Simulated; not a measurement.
# SbH3 (triplet): PBE, BLYP, r2SCAN, B97M-V, PBE0, B3LYP over vertical spin and charge gaps, def2-QZVPP

How well do these functionals follow the top wave-function level for SbH3 (triplet) over vertical spin and charge gaps?

The runs use an electronic-structure code, Gaussian basis; def2-QZVPP, all electrons in the functionals.

Plan: PBE, BLYP, r2SCAN, B97M-V, PBE0, B3LYP, at charge 0, triplet; charge 0, singlet; charge 0, quintet; charge 1, doublet; charge 1, quartet.

10 further runs of the same task are left out: 10 set aside as unsound or not needed. Runs told in other sessions of the task aren't counted.

## 1. What is computed

The geometry is a PBE0/def2-TZVP stationary point (not a proven minimum). No spin-orbit coupling is included. Elements past krypton take def2 core potentials.

4 atoms, charge 0, spin multiplicity 3.

Atoms are counted from 1 here; the program's logs count them from 0.

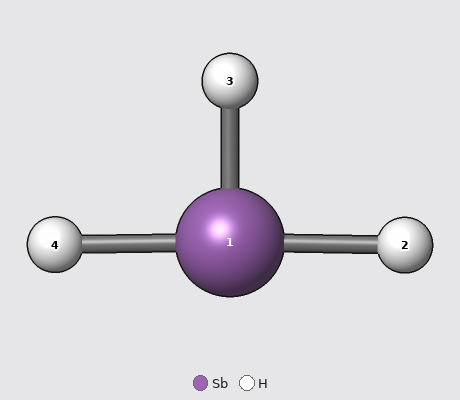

The structure; antimony purple, hydrogen white; atoms are numbered from 1 in the order of the file.

No dispersion term is added; B97M-V holds VV10 nonlocal correlation. B3LYP takes the VWN-RPA correlation.

The geometry shown and the zero of energy belong to the point charge 0, triplet. The yardstick, RCCSD(T), and other wave-function levels (R restricted, U unrestricted, valence and pair active spaces) come from earlier runs.

## 2. PBE, charge 0, triplet

Input file in.yaml:

```yaml
crystal:
  periodic: [false, false, false]
  atoms:
    - {symbol: Sb, position_ang: [0.000000, -0.013265, 0.000000]}
    - {symbol: H, position_ang: [0.000000, -0.042257, -1.840997]}
    - {symbol: H, position_ang: [0.000000, 1.686902, 0.000000]}
    - {symbol: H, position_ang: [0.000000, -0.042257, 1.840997]}
basis:
  gaussian: {orbitals: "def2-QZVPP.json"}
magnetization: {spin_polarized: true, initial_magnetization: 2}
hamiltonian: {xc: {name: PBE}}
output: {orbitals: {seedname: orbitals}}
```

Command:

```bash
> dft run in.yaml --threads 1 --pin off --events-out ev --progress --plain --max-ram 2393MiB
```

The program printed (excerpt; [...] marks lines left out):

```text
Functional definition: PBE
  name "PBE"
  cite "Perdew, Burke & Ernzerhof, Phys. Rev. Lett. 77, 3865 (1996) doi:10.1103/PhysRevLett.77.3865"
  parent pbe
[...]
615 factors; their error is unknown
[...]
mean field -6582.99642489 eV, -241.9206564995 hartree, gradient 6.6e-6 eV, S^2 2.008232; 0 other end points of the search recorded, 0 dependent functions left out
reference -6582.99647137 eV, -241.9206582077 hartree; 14, 12 occupied and 158, 160 virtual orbitals, 615 factors
Total energy: -6582.99647137 eV, -241.9206582077 hartree
```

Run time: 6 s. Hardware: 1 thread of Arm Neoverse N1, shared host.

From the report: ⟨S²⟩ of the determinant 2.008 (pure triplet: 2.00).

## 3. PBE, charge 0, singlet

in.yaml: that of step 2 with these lines changed.

```diff
@@ -9,3 +9,3 @@
   gaussian: {orbitals: "def2-QZVPP.json"}
-magnetization: {spin_polarized: true, initial_magnetization: 2}
+magnetization: {spin_polarized: true, initial_magnetization: 0}
 hamiltonian: {xc: {name: PBE}}
```

Launched as before.

The program printed (excerpt; [...] marks lines left out):

```text
Functional definition: PBE
  name "PBE"
  cite "Perdew, Burke & Ernzerhof, Phys. Rev. Lett. 77, 3865 (1996) doi:10.1103/PhysRevLett.77.3865"
  parent pbe
[...]
615 factors; their error is unknown
[...]
mean field -6582.85476550 eV, -241.9154506128 hartree, gradient 1.5e-5 eV, S^2 1.015129; 9 other end points of the search recorded, 0 dependent functions left out
reference -6582.85481038 eV, -241.9154522621 hartree; 13, 13 occupied and 159, 159 virtual orbitals, 615 factors
Total energy: -6582.85481038 eV, -241.9154522621 hartree
```

Run time: 38 s. Hardware: 1 thread of Arm Neoverse N1, shared host; peak memory 0.33 GiB.

From the report: ⟨S²⟩ of the determinant 1.015 (pure singlet: 0.00). The determinant of PBE (⟨S²⟩ 1.02) is far from a pure spin state, so its energy mixes those of several spin states; that is harmless only where they are near-degenerate.

From charge 0, triplet: +3.3 kcal/mol.

## 4. PBE, charge 0, quintet

in.yaml: that of step 3 with these lines changed.

```diff
@@ -9,3 +9,3 @@
   gaussian: {orbitals: "def2-QZVPP.json"}
-magnetization: {spin_polarized: true, initial_magnetization: 0}
+magnetization: {spin_polarized: true, initial_magnetization: 4}
 hamiltonian: {xc: {name: PBE}}
```

The command is unchanged.

The program printed (excerpt; [...] marks lines left out):

```text
Functional definition: PBE
  name "PBE"
  cite "Perdew, Burke & Ernzerhof, Phys. Rev. Lett. 77, 3865 (1996) doi:10.1103/PhysRevLett.77.3865"
  parent pbe
[...]
615 factors; their error is unknown
[...]
mean field -6576.78722772 eV, -241.6924727122 hartree, gradient 2.7e-5 eV, S^2 6.005274; 3 other end points of the search recorded, 0 dependent functions left out
reference -6576.78727612 eV, -241.6924744910 hartree; 15, 11 occupied and 157, 161 virtual orbitals, 615 factors
Total energy: -6576.78727612 eV, -241.6924744910 hartree
```

Run time: 11 s. Hardware: 1 thread of Arm Neoverse N1, shared host; peak memory 0.25 GiB.

From the report: ⟨S²⟩ of the determinant 6.005 (pure quintet: 6.00).

From charge 0, triplet: +143.2 kcal/mol.

## 5. PBE, charge 1, doublet

in.yaml: that of step 4 with these lines changed.

```diff
@@ -9,3 +9,4 @@
   gaussian: {orbitals: "def2-QZVPP.json"}
-magnetization: {spin_polarized: true, initial_magnetization: 4}
+total_charge: 1
+magnetization: {spin_polarized: true, initial_magnetization: 1}
 hamiltonian: {xc: {name: PBE}}
```

The command is unchanged.

The program printed (excerpt; [...] marks lines left out):

```text
Functional definition: PBE
  name "PBE"
  cite "Perdew, Burke & Ernzerhof, Phys. Rev. Lett. 77, 3865 (1996) doi:10.1103/PhysRevLett.77.3865"
  parent pbe
[...]
615 factors; their error is unknown
[...]
mean field -6574.73511509 eV, -241.6170589641 hartree, gradient 1.9e-5 eV, S^2 0.758757; 4 other end points of the search recorded, 0 dependent functions left out
reference -6574.73515863 eV, -241.6170605640 hartree; 13, 12 occupied and 159, 160 virtual orbitals, 615 factors
Total energy: -6574.73515863 eV, -241.6170605640 hartree
```

It took 14 s on 1 thread of Arm Neoverse N1, shared host; peak memory 0.26 GiB.

From the report: ⟨S²⟩ of the determinant 0.759 (pure doublet: 0.75).

From charge 0, triplet: +190.5 kcal/mol.

## 6. PBE, charge 1, quartet

in.yaml: that of step 5 with these lines changed.

```diff
@@ -10,3 +10,3 @@
 total_charge: 1
-magnetization: {spin_polarized: true, initial_magnetization: 1}
+magnetization: {spin_polarized: true, initial_magnetization: 3}
 hamiltonian: {xc: {name: PBE}}
```

Same command.

The program printed (excerpt; [...] marks lines left out):

```text
Functional definition: PBE
  name "PBE"
  cite "Perdew, Burke & Ernzerhof, Phys. Rev. Lett. 77, 3865 (1996) doi:10.1103/PhysRevLett.77.3865"
  parent pbe
[...]
615 factors; their error is unknown
[...]
mean field -6571.62822375 eV, -241.5028828134 hartree, gradient 1.6e-5 eV, S^2 3.758933; 4 other end points of the search recorded, 0 dependent functions left out
reference -6571.62827085 eV, -241.5028845439 hartree; 14, 11 occupied and 158, 161 virtual orbitals, 615 factors
Total energy: -6571.62827085 eV, -241.5028845439 hartree
```

It took 14 s on 1 thread of Arm Neoverse N1, shared host; peak memory 0.26 GiB.

From the report: ⟨S²⟩ of the determinant 3.759 (pure quartet: 3.75).

From charge 0, triplet: +262.2 kcal/mol.

## 7. BLYP, charge 0, triplet

in.yaml: that of step 6 with these lines changed.

```diff
@@ -9,5 +9,3 @@
   gaussian: {orbitals: "def2-QZVPP.json"}
-total_charge: 1
-magnetization: {spin_polarized: true, initial_magnetization: 3}
-hamiltonian: {xc: {name: PBE}}
-output: {orbitals: {seedname: orbitals}}
+magnetization: {spin_polarized: true, initial_magnetization: 2}
+hamiltonian: {xc: {name: BLYP}}
```

The command is unchanged.

The program printed (excerpt; [...] marks lines left out):

```text
Functional definition: BLYP
  name "BLYP"
  cite "Becke, Phys. Rev. A 38, 3098 (1988) doi:10.1103/PhysRevA.38.3098"
  cite "Lee, Yang & Parr, Phys. Rev. B 37, 785 (1988) doi:10.1103/PhysRevB.37.785"
[...]
615 factors; their error is unknown
[...]
mean field -6581.80552683 eV, -241.8768918030 hartree, gradient 1.5e-5 eV, S^2 2.007703; 0 other end points of the search recorded, 0 dependent functions left out
reference -6581.80583323 eV, -241.8769030630 hartree; 14, 12 occupied and 158, 160 virtual orbitals, 615 factors
Total energy: -6581.80583323 eV, -241.8769030630 hartree
```

Wall time 5.5 s (1 thread of Arm Neoverse N1, shared host).

From the report: ⟨S²⟩ of the determinant 2.008 (pure triplet: 2.00).

## 8. BLYP, charge 0, singlet

in.yaml: that of step 7 with these lines changed.

```diff
@@ -9,3 +9,3 @@
   gaussian: {orbitals: "def2-QZVPP.json"}
-magnetization: {spin_polarized: true, initial_magnetization: 2}
+magnetization: {spin_polarized: true, initial_magnetization: 0}
 hamiltonian: {xc: {name: BLYP}}
```

Same command.

The program printed (excerpt; [...] marks lines left out):

```text
Functional definition: BLYP
  name "BLYP"
  cite "Becke, Phys. Rev. A 38, 3098 (1988) doi:10.1103/PhysRevA.38.3098"
  cite "Lee, Yang & Parr, Phys. Rev. B 37, 785 (1988) doi:10.1103/PhysRevB.37.785"
[...]
615 factors; their error is unknown
[...]
mean field -6581.70066216 eV, -241.8730380974 hartree, gradient 2.3e-6 eV, S^2 1.013012; 9 other end points of the search recorded, 0 dependent functions left out
reference -6581.70096681 eV, -241.8730492930 hartree; 13, 13 occupied and 159, 159 virtual orbitals, 615 factors
Total energy: -6581.70096681 eV, -241.8730492930 hartree
```

Wall time 38 s (1 thread of Arm Neoverse N1, shared host); peak memory 0.33 GiB.

From the report: ⟨S²⟩ of the determinant 1.013 (pure singlet: 0.00). The determinant of BLYP (⟨S²⟩ 1.01) is far from a pure spin state, so its energy mixes those of several spin states; that is harmless only where they are near-degenerate.

From charge 0, triplet: +2.4 kcal/mol.

## 9. BLYP, charge 0, quintet

in.yaml: that of step 8 with these lines changed.

```diff
@@ -9,3 +9,3 @@
   gaussian: {orbitals: "def2-QZVPP.json"}
-magnetization: {spin_polarized: true, initial_magnetization: 0}
+magnetization: {spin_polarized: true, initial_magnetization: 4}
 hamiltonian: {xc: {name: BLYP}}
```

Same command.

The program printed (excerpt; [...] marks lines left out):

```text
Functional definition: BLYP
  name "BLYP"
  cite "Becke, Phys. Rev. A 38, 3098 (1988) doi:10.1103/PhysRevA.38.3098"
  cite "Lee, Yang & Parr, Phys. Rev. B 37, 785 (1988) doi:10.1103/PhysRevB.37.785"
[...]
615 factors; their error is unknown
[...]
mean field -6575.43055479 eV, -241.6426159017 hartree, gradient 2.2e-5 eV, S^2 6.006249; 3 other end points of the search recorded, 0 dependent functions left out
reference -6575.43085826 eV, -241.6426270541 hartree; 15, 11 occupied and 157, 161 virtual orbitals, 615 factors
Total energy: -6575.43085826 eV, -241.6426270541 hartree
```

It took 13 s on 1 thread of Arm Neoverse N1, shared host; peak memory 0.25 GiB.

From the report: ⟨S²⟩ of the determinant 6.006 (pure quintet: 6.00).

From charge 0, triplet: +147.0 kcal/mol.

## 10. BLYP, charge 1, doublet

in.yaml: that of step 9 with these lines changed.

```diff
@@ -9,3 +9,4 @@
   gaussian: {orbitals: "def2-QZVPP.json"}
-magnetization: {spin_polarized: true, initial_magnetization: 4}
+total_charge: 1
+magnetization: {spin_polarized: true, initial_magnetization: 1}
 hamiltonian: {xc: {name: BLYP}}
```

Launched as before.

The program printed (excerpt; [...] marks lines left out):

```text
Functional definition: BLYP
  name "BLYP"
  cite "Becke, Phys. Rev. A 38, 3098 (1988) doi:10.1103/PhysRevA.38.3098"
  cite "Lee, Yang & Parr, Phys. Rev. B 37, 785 (1988) doi:10.1103/PhysRevB.37.785"
[...]
615 factors; their error is unknown
[...]
mean field -6573.58194631 eV, -241.5746807929 hartree, gradient 3.0e-6 eV, S^2 0.755828; 4 other end points of the search recorded, 0 dependent functions left out
reference -6573.58223444 eV, -241.5746913816 hartree; 13, 12 occupied and 159, 160 virtual orbitals, 615 factors
Total energy: -6573.58223444 eV, -241.5746913816 hartree
```

Run time: 18 s. Hardware: 1 thread of Arm Neoverse N1, shared host; peak memory 0.26 GiB.

From the report: ⟨S²⟩ of the determinant 0.756 (pure doublet: 0.75).

From charge 0, triplet: +189.6 kcal/mol.

## 11. BLYP, charge 1, quartet

in.yaml: that of step 10 with these lines changed.

```diff
@@ -10,3 +10,3 @@
 total_charge: 1
-magnetization: {spin_polarized: true, initial_magnetization: 1}
+magnetization: {spin_polarized: true, initial_magnetization: 3}
 hamiltonian: {xc: {name: BLYP}}
```

The command is unchanged.

The program printed (excerpt; [...] marks lines left out):

```text
Functional definition: BLYP
  name "BLYP"
  cite "Becke, Phys. Rev. A 38, 3098 (1988) doi:10.1103/PhysRevA.38.3098"
  cite "Lee, Yang & Parr, Phys. Rev. B 37, 785 (1988) doi:10.1103/PhysRevB.37.785"
[...]
615 factors; their error is unknown
[...]
mean field -6570.47697545 eV, -241.4605752185 hartree, gradient 2.2e-5 eV, S^2 3.759650; 4 other end points of the search recorded, 0 dependent functions left out
reference -6570.47726779 eV, -241.4605859620 hartree; 14, 11 occupied and 158, 161 virtual orbitals, 615 factors
Total energy: -6570.47726779 eV, -241.4605859620 hartree
```

Run time: 15 s. Hardware: 1 thread of Arm Neoverse N1, shared host; peak memory 0.26 GiB.

From the report: ⟨S²⟩ of the determinant 3.760 (pure quartet: 3.75).

From charge 0, triplet: +261.2 kcal/mol.

## 12. r2SCAN, charge 0, triplet

in.yaml: that of step 11 with these lines changed.

```diff
@@ -9,4 +9,3 @@
   gaussian: {orbitals: "def2-QZVPP.json"}
-total_charge: 1
-magnetization: {spin_polarized: true, initial_magnetization: 3}
-hamiltonian: {xc: {name: BLYP}}
+magnetization: {spin_polarized: true, initial_magnetization: 2}
+hamiltonian: {xc: {name: r2SCAN}}
```

Launched as before.

The program printed (excerpt; [...] marks lines left out):

```text
Functional definition: r2SCAN
  name "r2SCAN"
  cite "Furness, Kaplan, Ning, Perdew & Sun, J. Phys. Chem. Lett. 11, 8208 (2020) doi:10.1021/acs.jpclett.0c02405"
  cite "Furness, Kaplan, Ning, Perdew & Sun, J. Phys. Chem. Lett. 11, 9248 (2020) doi:10.1021/acs.jpclett.0c03077"
  parent r2scan
[...]
615 factors; their error is unknown
[...]
mean field -6585.93469070 eV, -242.0286357764 hartree, gradient 1.3e-5 eV, S^2 2.020812; 0 other end points of the search recorded, 0 dependent functions left out
reference -6585.93470950 eV, -242.0286364674 hartree; 14, 12 occupied and 158, 160 virtual orbitals, 615 factors
Total energy: -6585.93470950 eV, -242.0286364674 hartree
```

Run time: 12 s. Hardware: 1 thread of Arm Neoverse N1, shared host.

From the report: ⟨S²⟩ of the determinant 2.021 (pure triplet: 2.00).

## 13. r2SCAN, charge 0, singlet

in.yaml: that of step 12 with these lines changed.

```diff
@@ -9,3 +9,3 @@
   gaussian: {orbitals: "def2-QZVPP.json"}
-magnetization: {spin_polarized: true, initial_magnetization: 2}
+magnetization: {spin_polarized: true, initial_magnetization: 0}
 hamiltonian: {xc: {name: r2SCAN}}
```

Launched as before.

The program printed (excerpt; [...] marks lines left out):

```text
Functional definition: r2SCAN
  name "r2SCAN"
  cite "Furness, Kaplan, Ning, Perdew & Sun, J. Phys. Chem. Lett. 11, 8208 (2020) doi:10.1021/acs.jpclett.0c02405"
  cite "Furness, Kaplan, Ning, Perdew & Sun, J. Phys. Chem. Lett. 11, 9248 (2020) doi:10.1021/acs.jpclett.0c03077"
  parent r2scan
[...]
615 factors; their error is unknown
[...]
mean field -6585.77356721 eV, -242.0227145975 hartree, gradient 1.7e-5 eV, S^2 1.035412; 6 other end points of the search recorded, 0 dependent functions left out
reference -6585.77358624 eV, -242.0227152966 hartree; 13, 13 occupied and 159, 159 virtual orbitals, 615 factors
Total energy: -6585.77358624 eV, -242.0227152966 hartree
```

It took 86 s on 1 thread of Arm Neoverse N1, shared host; peak memory 0.33 GiB.

From the report: ⟨S²⟩ of the determinant 1.035 (pure singlet: 0.00). The determinant of r2SCAN (⟨S²⟩ 1.04) is far from a pure spin state, so its energy mixes those of several spin states; that is harmless only where they are near-degenerate.

From charge 0, triplet: +3.7 kcal/mol.

(Part 1 of 3 ends here.)
